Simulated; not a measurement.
# AlBH₂ (triplet): trial inputs and their diagnosis at distance Al2–H4 = 2.507 Å

2 inputs are run for AlBH₂ (triplet) as typed; the log has to tell whether the result can be used and what must change.

Program: an electronic-structure code, Gaussian basis. Level of theory: the settings change from run to run. These are calculated values, not measurements.

### 1 What is computed

The geometry derives from a PBE0/def2-TZVP stationary point (not a proven minimum). One bond is set to the value named and the two fragments are kept rigid.

4 atoms, charge 0, spin multiplicity 3.

Atoms are counted from 1 here; the program's logs count them from 0.

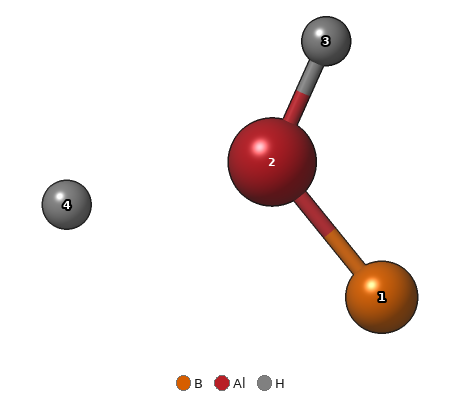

The structure; boron orange, aluminium red, hydrogen grey; atoms are numbered from 1 in the order of the file.

### 2 Try 1

in.yaml reads:

```yaml
crystal:
  periodic: [false, false, false]
  atoms:
    - {symbol: B, position_ang: [0.000000, -0.020801, 1.561738]}
    - {symbol: Al, position_ang: [0.000000, -0.020801, -0.517590]}
    - {symbol: H, position_ang: [0.000000, -1.432128, -1.238097]}
    - {symbol: H, position_ang: [0.000000, 2.212056, -1.657502]}
basis:
  gaussian: {orbitals: def2-SVP}
magnetization: {spin_polarized: false, initial_magnetization: 2}
correlation: {method: sc_nevpt2, electrons: outside_noble_gas, active_space: {window: {electrons: 2, orbitals: 1}}}
scf: {lower_state_search: light}
```

Started as:

```
> dft run in.yaml --threads 1 --pin off --events-out ev --progress --plain --max-ram 2393MiB
```

Standard output:

```text
Functional definition: HF
  name "HF"
  cite "Fock, Z. Phys. 61, 126 (1930) doi:10.1007/BF01340294"
  parent pbe
  exchange = exact_x
  correlation = 0
406 factors; integrals over basis functions are off by at most 1.1e-3 eV
mean field evaluation 1: about -7274.8824 eV, gradient 1.0e1 eV
mean field evaluation 2: about -7274.8958 eV, gradient 1.0e1 eV
mean field evaluation 4: about -7276.8912 eV, gradient 3.0e0 eV
mean field evaluation 8: about -7277.2510 eV, gradient 8.5e-1 eV
mean field evaluation 16: about -7277.2802 eV, gradient 2.2e-5 eV
mean field evaluation 32: about -7277.0775 eV, gradient 6.7e-1 eV
mean field -7277.28017787 eV, -267.4351138191 hartree, gradient 2.2e-6 eV, S^2 2.000000; 6 other end points of the search recorded, 0 dependent functions left out
reference -7277.28017787 eV, -267.4351138191 hartree; 11, 9 occupied and 31, 33 virtual orbitals, 406 factors
Error: 2 electrons in 1 orbitals form no window around the highest filled level of the reference
```

Wall time 0.39 s (1 thread of Arm Neoverse V1, shared host).

**Diagnosis.** The run stopped with an error. The active window can't be built from these electrons and orbitals. To mend it, choose counts that fit the spin, the electrons and the basis.

### 3 Try 2

in.yaml reads:

```yaml
crystal:
  periodic: [false, false, false]
  atoms:
    - {symbol: B, position_ang: [0.000000, -0.020801, 1.561738]}
    - {symbol: Al, position_ang: [0.000000, -0.020801, -0.517590]}
    - {symbol: H, position_ang: [0.000000, -1.432128, -1.238097]}
    - {symbol: H, position_ang: [0.000000, 2.212056, -1.657502]}
basis:
  gaussian: {orbitals: 6-31G}
magnetization: {spin_polarized: false, initial_magnetization: 2}
correlation: {active_space: {window: {electrons: 4, orbitals: 4}, states: [{multiplicity: 3, irrep: 12, weights: [1]}]}}
accuracy: high
```

The command is unchanged.

Standard output:

```text
Functional definition: HF
  name "HF"
  cite "Fock, Z. Phys. 61, 126 (1930) doi:10.1007/BF01340294"
  parent pbe
  exchange = exact_x
  correlation = 0
the irreps are read with x along [0.000, 1.000, 0.000], y along [0.000, 0.000, 1.000] and z along [1.000, 0.000, 0.000] of the geometry given
598 factors; integrals over basis functions are off by at most 3.7e-9 eV
mean field evaluation 1: about -7276.1915 eV, gradient 1.1e1 eV
mean field evaluation 2: about -7276.1950 eV, gradient 1.1e1 eV
mean field evaluation 4: about -7278.3428 eV, gradient 3.2e0 eV
mean field evaluation 8: about -7278.9119 eV, gradient 2.0e-1 eV
mean field evaluation 16: about -7278.9115 eV, gradient 2.1e-8 eV
mean field evaluation 32: about -7278.4673 eV, gradient 4.5e-2 eV
mean field evaluation 64: about -7278.4663 eV, gradient 4.3e-5 eV
mean field -7278.91153820 eV, -267.4950652054 hartree, gradient 2.1e-8 eV, S^2 2.000000; 8 other end points of the search recorded, 0 dependent functions left out
reference -7278.91153820 eV, -267.4950652054 hartree; 11, 9 occupied and 15, 17 virtual orbitals, 598 factors
Error: the irrep 12 is not accepted for these orbitals, which take A', A'', or 1 to 2
```

Wall time 0.42 s (1 thread of Arm Neoverse V1, shared host).

Diagnosis: The run stopped with an error. The symmetry label isn't in the molecule's group. Fix: name an irrep that the log lists.

### 4 Summary

| try | level | ended | cause | time |
| --- | --- | --- | --- | --- |
| 1 | NEVPT2(2,1)/def2-SVP | stopped by an error | the active window can't be built from these electrons and orbitals | 0.39 s |
| 2 | CASSCF(4,4)/6-31G | stopped by an error | the symmetry label isn't in the molecule's group | 0.42 s |

2 stopped by an error.
